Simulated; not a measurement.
# TePb (Fm-3m) under biaxial strain in the (111) plane, part 2 of 3

Aim: how do the optical modes of TePb (Fm-3m) shift and split under this strain?

DFT PBE, scalar-relativistic, plane waves, PAW; PAW set soft_1.

So far. Step 3 (Tight relaxation): The forces vanish by symmetry and the pressure is 0.004 GPa, within the tolerances set. The cell now holds 35.44 Å³/atom.

In doubt: the program warns that the response may not be converged on this k-mesh (steps 4, 6), which bears on the force constants and all frequencies.

## (4) Modes at rest

The modes at rest are the reference of the series, and the response to a field gives the dielectric tensor and the Born charges.

Contents of input.yaml:

```yaml
crystal:
  lattice:
    - [0.0, 3.2847099401, 3.2847099401]
    - [3.2847099401, 0.0, 3.2847099401]
    - [3.2847099401, 3.2847099401, 0.0]
  atoms:
    - { symbol: Te, position: [0.5, 0.5, 0.5] }
    - { symbol: Pb, position: [0.0, 0.0, 0.0] }
kpoints:
  mp_grid: { grid: [16, 16, 16] }
hamiltonian:
  xc: pbe
  pseudopotentials: { kind: paw, paw: { folder: soft_1 } }
scf:
  occupations: { method: fixed }
output:
  eigenvalues: true
phonons:
  method: dfpt
  dielectric: true
  rigid_motions: translations
```

On the command line:

```
> dft run input.yaml --threads 4 --pin off --max-ram 10240MiB --backend cpu --events-out ev --progress --plain --runs-dir out
```

Numbers of over 12 decimals in the logs are rounded to 6 here.

Log:

```text
[...]
Crystal: 2 atoms, lattice volume = 70.880 Å³
Basis set: ecut = 420 eV, 1411 PW (Γ), exchange–correlation on 64×64×64 points (8 copies of the dense FFT grid, shifted against one another)
Bands: 19, of which v1, the nominal top of the filled ones, is band 15 counted from 1 (14 counted from 0)
Symmetry: 48 space group operations
k-points: 349 of 4096 (irreducible under 8 space group operations, time reversal used)
[...]
SCF iter   1: F=—  HF=-18890.144579 eV  |F-HF|=—  |Δ(HF+E_count)|=         —  Δρ=2.59e-2  dr2=1.40e0  ethr=3.10e-3  ⟨swp⟩=5.0  Hψ=28708  notcnv=0  defer=621
[...]
SCF iter   9: F=-18889.700690 eV  HF=-18889.700690 eV  |F-HF|=1.82e-11  |Δ(HF+E_count)|=  1.35e-10  Δρ=1.79e-7  dr2=1.64e-11  ethr=1.00e-12  ⟨swp⟩=10.5  Hψ=47870  notcnv=0
SCF 1 converged in 9 iterations: F = -18889.700690 eV  dr2 = 1.64e-11
[...]
DFPT response loops at Γ: preconditioner auto → none (the input reference at scf.mixing.eps_inf says where Resta's filter doesn't serve); β = 0.50; Broyden in place of MSR1
── the response to a field inside a basis, on 16×16×16 k-points: an SCF that follows is theirs, and a resumed run solves both again ──
Bands: 16, of which v1, the nominal top of the filled ones, is band 15 counted from 1 (14 counted from 0)
k-points: 408 of 4096 (irreducible under 12 space group operations)
[...]
Eigensolver: Dense (408 Hₖ)
SCF iter   1: F=—  HF=-18889.688062 eV  |F-HF|=—  |Δ(HF+E_count)|=         —  Δρ=9.66e-5  dr2=1.99e-6  ethr=1.00e-1
[...]
SCF iter   4: F=-18889.688066 eV  HF=-18889.688066 eV  |F-HF|=1.10e-9  |Δ(HF+E_count)|=   3.94e-8  Δρ=1.91e-6  dr2=5.19e-9  ethr=3.62e-10
SCF 1 converged in 4 iterations: F = -18889.688066 eV  dr2 = 5.19e-9
[...]
WARN: field response: ε∞ stands inside a basis, on 16×16×16 points; the force constants stand on the 16×16×16 k-mesh, whose period is 13.58 times the interband length at k = (0.0000, 0.0000, -0.5000), direct gap 0.834 eV, under 14: take them and everything formed from them as unconverged, and compare with a denser kpoints.mp_grid
SCF converged after 9 iterations
Free energy (F): -18889.700690 eV
[...]
Internal energy: -18889.700690 eV  (E = F + TS)
E sigma→0 (E₀):  -18889.700690 eV
Fermi energy:    8.000306 eV
[...]
--- Band table (eV; the first three rows and the last of 349) ---
  k-point 0: bands = [... 11 lower, 2.2884, 6.8452, 6.8452, 6.8452, 12.0309, 12.0309, 12.0309, 13.9378]
  k-point 1: bands = [... 11 lower, 2.1910, 6.8544, 6.8544, 6.8982, 11.8041, 11.8715, 11.8715, 13.8669]
  k-point 2: bands = [... 11 lower, 1.9206, 6.8826, 6.8826, 7.0377, 11.2936, 11.4810, 11.4810, 13.7824]
  k-point 348: bands = [... 11 lower, 0.1956, 4.5647, 4.5647, 7.7243, 9.7323, 13.2122, 13.2122, 14.7627]
--- Phonons (Γ-DFPT): 2 representative perturbations + reference, on 349 of 4096 k-points (Σ response iterations 6) ---
  k mesh reduced under 8 symmetry operations, with k and −k counted as one. Each operation leaves every solved perturbation unchanged. A smaller set is not considered because the run solves the response to a homogeneous field
  ASR residual: 3.955e-4 → 0.000e0 eV/Å²; symmetrization residual: 4.243e-6 eV/Å²
  ASR residual per site (eV/Å²): 3.95e-4 7.59e-5
  Γ frequencies (cm⁻¹): 0.00 0.00 0.00 25.36 25.36 25.36
  ε∞ (high-frequency dielectric tensor):
       26.307142    -0.000000     0.000000
       -0.000000    26.307142     0.000000
        0.000000     0.000000    26.307142
  ε⁰ (static dielectric tensor: ions relaxed, cell fixed):
      476.126517     0.000000     0.000000
        0.000000   476.126517     0.000000
        0.000000     0.000000   476.126517
  ε⁰ − ε∞ (ionic part):
      449.819376     0.000000     0.000000
        0.000000   449.819376     0.000000
        0.000000     0.000000   449.819376
  softest optical mode at Γ: 25.36 cm⁻¹; the repairs (sum rule, projections) moved no ω² at Γ by more than (0.95 cm⁻¹)²
  Born effective charges Z* (e; rows j = field, columns β = displacement):
    site 0:
        -5.73717   -0.00000   -0.00000
         0.00000   -5.73717    0.00000
        -0.00000    0.00000   -5.73717
    site 1:
         5.73717    0.00000    0.00000
        -0.00000    5.73717   -0.00000
         0.00000   -0.00000    5.73717
  Z* charge neutrality: 6.876e-3 e pre-enforcement
  solved inside a basis spanned on kpoints, on 16×16×16 k-points, its susceptibility summed on 20×20×20: ε∞ is read to err by 1.1e-1, Z* by 2.6e-2 e (field_mesh: kpoints solves on kpoints); Z* is corrected for what the basis lacks
  optical modes at Γ without the LO–TO term, one row a degenerate level:
      ω (cm⁻¹)  modes    IR ((D/Å)²/amu)
         25.36      3            28.8485
  optical modes at Γ + LO–TO along q̂ = [1.0000, 0.0000, 0.0000]:
      ω (cm⁻¹)  modes    IR ((D/Å)²/amu)
         25.36      2            19.2324
        107.90      1             9.6162
  optical modes at Γ + LO–TO along q̂ = [0.0000, 1.0000, 0.0000]:
      ω (cm⁻¹)  modes    IR ((D/Å)²/amu)
         25.36      2            19.2324
        107.90      1             9.6162
  optical modes at Γ + LO–TO along q̂ = [0.0000, 0.0000, 1.0000]:
      ω (cm⁻¹)  modes    IR ((D/Å)²/amu)
         25.36      2            19.2324
        107.90      1             9.6162
```

Wall time 1.8 min (4 threads of Arm Neoverse V2, shared host); peak memory 2 GiB.

Numbers from this step:

```
sum-rule residual before enforcement                    : 3.95e-4 eV/Å²
miss of the charge sum rule                             : 0.006876 e
estimated error of the dielectric tensor                : 0.1083
estimated error of the Born charges                     : 0.02613 e
point group                                             : m-3m
highest optical mode at the zone centre (no LO-TO term) : 25.36 cm⁻¹
lowest optical zone-centre mode                         : 25.36 cm⁻¹
mean high-frequency dielectric constant                 : 26.31
largest Born charge (third of the trace)                : -5.737 e
mean static dielectric constant                         : 476.1
top of the zone-centre spectrum with the field          : 107.9 cm⁻¹
```

Without the LO-TO term. Patterns of degenerate modes are one choice out of their space. The modes at Γ (shares of kinetic energy by element, %):

| mode | frequency (cm⁻¹) | symmetry | Te % | Pb % |
| --- | --- | --- | --- | --- |
| 1 | 0.0 | acoustic | 38 | 62 |
| 2 | 0.0 | acoustic | 38 | 62 |
| 3 | 0.0 | acoustic | 38 | 62 |
| 4 | 25.4 | T1u | 62 | 38 |
| 5 | 25.4 | T1u | 62 | 38 |
| 6 | 25.4 | T1u | 62 | 38 |

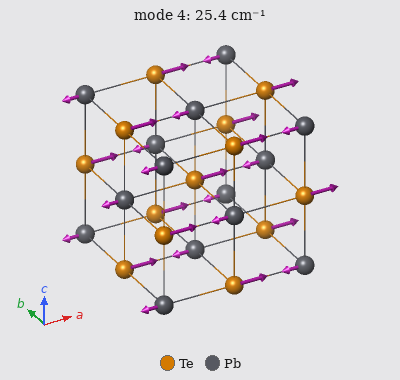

Displacement patterns of mode 4 at Γ; arrows are exaggerated. Some periodic images of atoms are drawn too.

Optical modes at the zone centre, without and with the macroscopic field of the longitudinal modes; each column is sorted by frequency, so a row need not hold one and the same mode. Modes with and without the field, by row:

| rank among optical modes | no field (cm⁻¹) | q along (1, 0, 0) (cm⁻¹) |
| --- | --- | --- |
| 1 | 25.4 | 25.4 |
| 2 | 25.4 | 25.4 |
| 3 | 25.4 | 107.9 |

Born charge (rows field, columns displacement) (e), principal values of the symmetric part by kind of site:

| atom | atoms with these values | low | middle | high | mean |
| --- | --- | --- | --- | --- | --- |
| Te1 | 1 | -5.74 | -5.74 | -5.74 | -5.74 |
| Pb2 | 1 | 5.74 | 5.74 | 5.74 | 5.74 |

In full for Te1:

```
-5.74  0.00  0.00
 0.00 -5.74  0.00
 0.00  0.00 -5.74
```

High-frequency dielectric tensor:

```
26.31  0.00  0.00
 0.00 26.31  0.00
 0.00  0.00 26.31
```

Static dielectric tensor (ions relaxed, fixed cell):

```
476.1   0.0   0.0
  0.0 476.1   0.0
  0.0   0.0 476.1
```

Transverse modes. Infrared lines, with heights relative to the strongest:

| position (cm⁻¹) | label | relative intensity |
| --- | --- | --- |
| 25 | T1u | 100 |

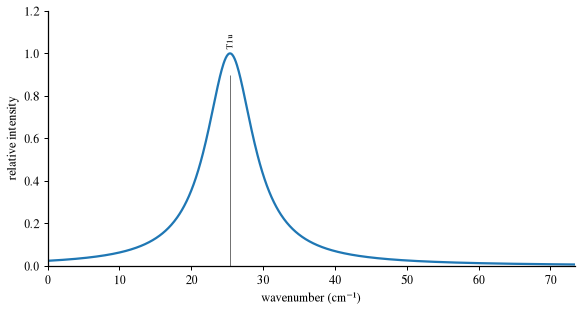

The infrared spectrum, broadened with Lorentzians of width 8 cm⁻¹; bars mark the lines.

Before it was imposed, the acoustic sum rule was missed by 4.0e-4 eV/Å² and the charge sum rule by 0.0069 e. Small misses are needed for a sound result but don't prove that mesh and cutoff are converged. The lowest optical mode is real, 25.4 cm⁻¹.

The log warns of the k mesh: “the force constants stand on the 16×16×16 k-mesh, whose period is 13.58 times the interband length at k = (0.0000, 0.0000, -0.5000), direct gap 0.834 eV, under 14: take them and everything formed from them as unconverged”. So the frequencies of this run count as unconverged too.

## (5) A member of the series: biaxial strain of -2 % in the (111) plane

The cell takes a biaxial strain of -2 % in the (111) plane. The strained lengths are held, while the rest of the cell and the atoms relax.

Contents of input.yaml:

```yaml
crystal:
  lattice:
    - [0.0661371845, 3.2851529258, 3.2851529258]
    - [3.2851529258, 0.0661371845, 3.2851529258]
    - [3.2851529258, 3.2851529258, 0.0661371845]
  atoms:
    - { symbol: Te, position: [0.5, 0.5, 0.5] }
    - { symbol: Pb, position: [0.0, 0.0, 0.0] }
  conventional_axes: [[-1, 1, 0], [0, -1, 1], [1, 1, 1]]
kpoints:
  mp_grid: { grid: [16, 16, 16] }
hamiltonian:
  xc: pbe
  pseudopotentials: { kind: paw, paw: { folder: soft_1 } }
scf:
  occupations: { method: gaussian, width: 0.02 }
output:
  forces: true
  stress: true
  eigenvalues: true
relax:
  adjacent_minimum: "off"
  f_tol: 0.001
  max_steps: 60
  cell: { stress_tol: 0.01, fix: [a, b, gamma] }
```

Log:

```text
[...]
Crystal: 2 atoms, lattice volume = 68.767 Å³
Basis set: ecut = 420 eV, 1363 PW (Γ), exchange–correlation on 64×64×64 points (8 copies of the dense FFT grid, shifted against one another)
Bands: 19, of which v1, the nominal top of the filled ones, is band 15 counted from 1 (14 counted from 0)
Symmetry: 12 space group operations
[...]
k-points: 417 of 4096
[...]
k-point 416: bands = [... 11 lower, -0.2072, 7.6425, 7.6425, 8.4812, 9.3046, 9.8418, 9.8418, 16.5585]
--- Relaxed structure (3 steps of the walk, 3 accepted, 1 SCFs on fresh bases) ---
[...]
cell:  # Å, volume = 69.4623 Å³
    - [0.088495, 3.307511, 3.307511]
    - [3.307511, 0.088495, 3.307511]
    - [3.307511, 3.307511, 0.088495]
  atoms:
    - { symbol: Te, position: [0.500000, 0.500000, 0.500000] }
    - { symbol: Pb, position: [0, 0, 0] }
[key lines of the parts left out:]
SCF converged after 6 iterations
Free energy (F): -18889.690201 eV
Fermi energy:    8.742761 eV
P = ⅓ Tr σ = 0.8032 GPa (8.032 kbar)
```

The job ended after 29 s (4 threads; peak memory 0.72 GiB).

Step by step:

| step | energy less that of the first step (eV) | largest force component (eV/Å) | pressure (GPa) | volume (Å³) |
| --- | --- | --- | --- | --- |
| 1 | 0.0000 | 0.0000 | 1.24 | 68.77 |
| 2 | -0.0013 | 0.0000 | 0.81 | 69.45 |
| 3 | -0.0013 | 0.0000 | 0.80 | 69.46 |
| 4* | -0.0014 | 0.0000 | 0.80 | 69.46 |

Relaxation steps marked * repeat the geometry before them on a plane-wave basis chosen anew for their cell, so energy and pressure can jump there.

The run keeps the 12 symmetry operations that it works with, so distortions that break them were not tested.

| conventional cell, symmetrised | before | after | change |
| --- | --- | --- | --- |
| a (Å) | 4.552 | 4.552 | +0.0 % |
| b (Å) | 4.552 | 4.552 | +0.0 % |
| c (Å) | 11.495 | 11.611 | +1.0 % |
| volume (Å³/atom) | 34.38 | 34.73 | +1.0 % |

The relaxed structure:

```xyz
2
Lattice="0.0885 3.3075 3.3075 3.3075 0.0885 3.3075 3.3075 3.3075 0.0885" Properties=species:S:1:pos:R:3 pbc="T T T"
Te    3.3518    3.3518    3.3518
Pb    0.0000    0.0000    0.0000
```

This step gave:

| Item | Value |
| --- | --- |
| pressure | 0.8032 GPa |
| gap on the k-mesh | 0.5240 eV |
| volume per atom | 34.73 Å³ |

The forces vanish by symmetry.

The cell grew by 1.0 % in volume.

## (6) Zone-centre modes of the member: biaxial strain of -2 % in the (111) plane

The zone-centre modes follow for biaxial strain of -2 % in the (111) plane, with the response to a field.

input.yaml, the sections that differ from step 5:

```yaml
crystal:
  lattice:
    - [0.0884948338, 3.3075105751, 3.3075105751]
    - [3.3075105751, 0.0884948338, 3.3075105751]
    - [3.3075105751, 3.3075105751, 0.0884948338]
  atoms:
    - { symbol: Te, position: [0.5, 0.5, 0.5] }
    - { symbol: Pb, position: [0.0, 0.0, 0.0] }
scf:
  occupations: { method: fixed }
output:
  eigenvalues: true
phonons:
  method: dfpt
  dielectric: true
  rigid_motions: translations
# kpoints, hamiltonian: as in step 5
# relax: removed
```

Log:

```text
[...]
Crystal: 2 atoms, lattice volume = 69.462 Å³
Basis set: ecut = 420 eV, 1369 PW (Γ), exchange–correlation on 64×64×64 points (8 copies of the dense FFT grid, shifted against one another)
Bands: 19, of which v1, the nominal top of the filled ones, is band 15 counted from 1 (14 counted from 0)
Symmetry: 12 space group operations
k-points: 1098 of 4096 (irreducible under 2 space group operations, time reversal used)
[...]
SCF iter   1: F=—  HF=-18890.116170 eV  |F-HF|=—  |Δ(HF+E_count)|=         —  Δρ=2.58e-2  dr2=1.34e0  ethr=3.10e-3  ⟨swp⟩=4.9  Hψ=90266  notcnv=0  defer=1984
[...]
SCF iter   9: F=-18889.690201 eV  HF=-18889.690201 eV  |F-HF|=3.64e-12  |Δ(HF+E_count)|=  1.82e-11  Δρ=1.20e-7  dr2=8.32e-12  ethr=1.00e-12  ⟨swp⟩=10.2  Hψ=143393  notcnv=0
SCF 1 converged in 9 iterations: F = -18889.690201 eV  dr2 = 8.32e-12
[...]
NSCF: frozen V_eff on 5 k-points
DFPT response loops at Γ: preconditioner auto → Resta (q_TF=auto, 2.372 Å⁻¹)  ε∞=10.7 (no band partly filled); β = 1.00, the filter's whole step (`scf.mixing.beta` (0.50) is not read by the response loops at its default; to damp them type it under 1.00, their step now; it binds the ground state too); Broyden in place of MSR1
[...]
Bands: 16, of which v1, the nominal top of the filled ones, is band 15 counted from 1 (14 counted from 0)
k-points: 408 of 4096
[...]
Eigensolver: Dense (408 Hₖ)
SCF iter   1: F=—  HF=-18889.678178 eV  |F-HF|=—  |Δ(HF+E_count)|=         —  Δρ=1.08e-4  dr2=2.00e-6  ethr=1.00e-1
[...]
SCF iter   3: F=-18889.678182 eV  HF=-18889.678182 eV  |F-HF|=1.25e-8  |Δ(HF+E_count)|=   1.27e-6  Δρ=1.03e-5  dr2=6.17e-8  ethr=1.49e-9
SCF 1 converged in 3 iterations: F = -18889.678182 eV  dr2 = 6.17e-8
[...]
SCF converged after 9 iterations
Free energy (F): -18889.690201 eV
[...]
Internal energy: -18889.690201 eV  (E = F + TS)
E sigma→0 (E₀):  -18889.690201 eV
Fermi energy:    8.481202 eV
[...]
--- Band table (eV; the first three rows and the last of 1098) ---
  k-point 0: bands = [... 11 lower, 2.6362, 6.8555, 7.2024, 7.2024, 12.3368, 12.3368, 12.4485, 13.9187]
  k-point 1: bands = [... 11 lower, 2.5358, 6.8770, 7.2089, 7.2430, 12.0991, 12.1738, 12.2696, 13.9952]
  k-point 2: bands = [... 11 lower, 2.2570, 6.9293, 7.2292, 7.3578, 11.5645, 11.7759, 11.8399, 14.0857]
  k-point 1097: bands = [... 11 lower, -0.2072, 7.6425, 7.6425, 8.4812, 9.3046, 9.8418, 9.8418, 16.5585]
[...]
ASR residual: 2.582e-4 → 0.000e0 eV/Å²; symmetrization residual: 1.678e-5 eV/Å²
  ASR residual per site (eV/Å²): 2.58e-4 3.29e-5
  Γ frequencies (cm⁻¹): 0.00 0.00 0.00 19.53 40.89 40.89
  ε∞ (high-frequency dielectric tensor):
       27.136924     0.806456     0.806456
        0.806456    27.136924     0.806456
        0.806456     0.806456    27.136924
  ε⁰ (static dielectric tensor: ions relaxed, cell fixed):
      442.755785   252.893907   252.893907
      252.893907   442.755785   252.893907
      252.893907   252.893907   442.755785
  ε⁰ − ε∞ (ionic part):
      415.618861   252.087451   252.087451
      252.087451   415.618861   252.087451
      252.087451   252.087451   415.618861
[...]
Born effective charges Z* (e; rows j = field, columns β = displacement):
    site 0:
        -5.76536   -0.24420   -0.24420
        -0.24420   -5.76536   -0.24420
        -0.24420   -0.24420   -5.76536
    site 1:
         5.76536    0.24420    0.24420
         0.24420    5.76536    0.24420
         0.24420    0.24420    5.76536
  Z* charge neutrality: 8.010e-3 e pre-enforcement
[...]
optical modes at Γ without the LO–TO term, one row a degenerate level:
      ω (cm⁻¹)  modes    IR ((D/Å)²/amu)
         19.53      1            11.4259
         40.89      2            17.8114
  optical modes at Γ + LO–TO along q̂ = [1.0000, 0.0000, 0.0000]:
      ω (cm⁻¹)  modes    IR ((D/Å)²/amu)
         29.17      1            10.5754
         40.89      1             8.9057
        110.59      1             9.7561
  optical modes at Γ + LO–TO along q̂ = [0.0000, 1.0000, 0.0000]:
      ω (cm⁻¹)  modes    IR ((D/Å)²/amu)
         29.17      1            10.5754
         40.89      1             8.9057
        110.59      1             9.7561
  optical modes at Γ + LO–TO along q̂ = [0.0000, 0.0000, 1.0000]:
      ω (cm⁻¹)  modes    IR ((D/Å)²/amu)
         29.17      1            10.5754
         40.89      1             8.9057
        110.59      1             9.7561
```

Wall time 3.7 min (4 threads); peak memory 4.6 GiB.

This step gave:

```yaml
sum_rule_residual_before_enforcement: 2.58e-4 eV/Å²
miss_of_the_charge_sum_rule: 0.008010 e
estimated_error_of_the_dielectric_tensor: 0.1258
estimated_error_of_the_born_charges: 0.03785 e
point_group: -3m
highest_optical_mode_at_the_zone_centre_no_lo_to_term: 40.89 cm⁻¹
lowest_optical_zone_centre_mode: 19.53 cm⁻¹
mean_high_frequency_dielectric_constant: 27.14
largest_born_charge_third_of_the_trace: -5.765 e
mean_static_dielectric_constant: 442.8
top_of_the_zone_centre_spectrum_with_the_field: 110.6 cm⁻¹
```

Without the LO-TO term. Patterns of degenerate modes are one choice out of their space. Modes at Γ, with each element's share of the kinetic energy:

| mode | frequency (cm⁻¹) | symmetry | Te % | Pb % |
| --- | --- | --- | --- | --- |
| 1 | 0.0 | acoustic | 38 | 62 |
| 2 | 0.0 | acoustic | 38 | 62 |
| 3 | 0.0 | acoustic | 38 | 62 |
| 4 | 19.5 | A2u | 62 | 38 |
| 5 | 40.9 | Eu | 62 | 38 |
| 6 | 40.9 | Eu | 62 | 38 |

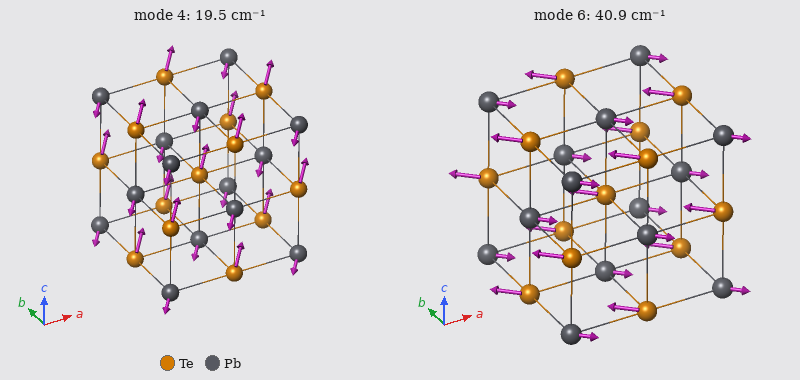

Displacement patterns of modes 4 and 6 at Γ; arrows are exaggerated. Some periodic images of atoms are drawn too.

Transverse modes. Lines of the infrared spectrum (strongest = 100):

| position (cm⁻¹) | label | relative intensity |
| --- | --- | --- |
| 20 | A2u | 64 |
| 41 | Eu | 100 |

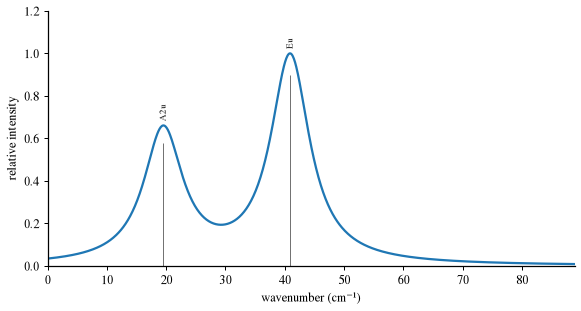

The infrared spectrum, broadened with Lorentzians of width 8 cm⁻¹; bars mark the lines.

Without the LO-TO term the lowest optical mode is real, 19.5 cm⁻¹, and the highest lies at 40.9 cm⁻¹.

The log warns of the k mesh: “the force constants stand on the 16×16×16 k-mesh, whose period is 13.06 times the interband length at k = (-0.5000, -0.5000, -0.5000), direct gap 0.823 eV, under 14: take them and everything formed from them as unconverged”. So the frequencies of this run count as unconverged too.

(Continued in part 3 of 3.)

[Logs are printed without paths, hosts, clocks, repeated set-up lines and the standing remarks that a program may print on its own settings, such as how far it seeks lower states.]

[Hosts, paths, dates, database ids (printed as entryN), source tags and the programs' standing remarks are cut or masked in the printed files.]
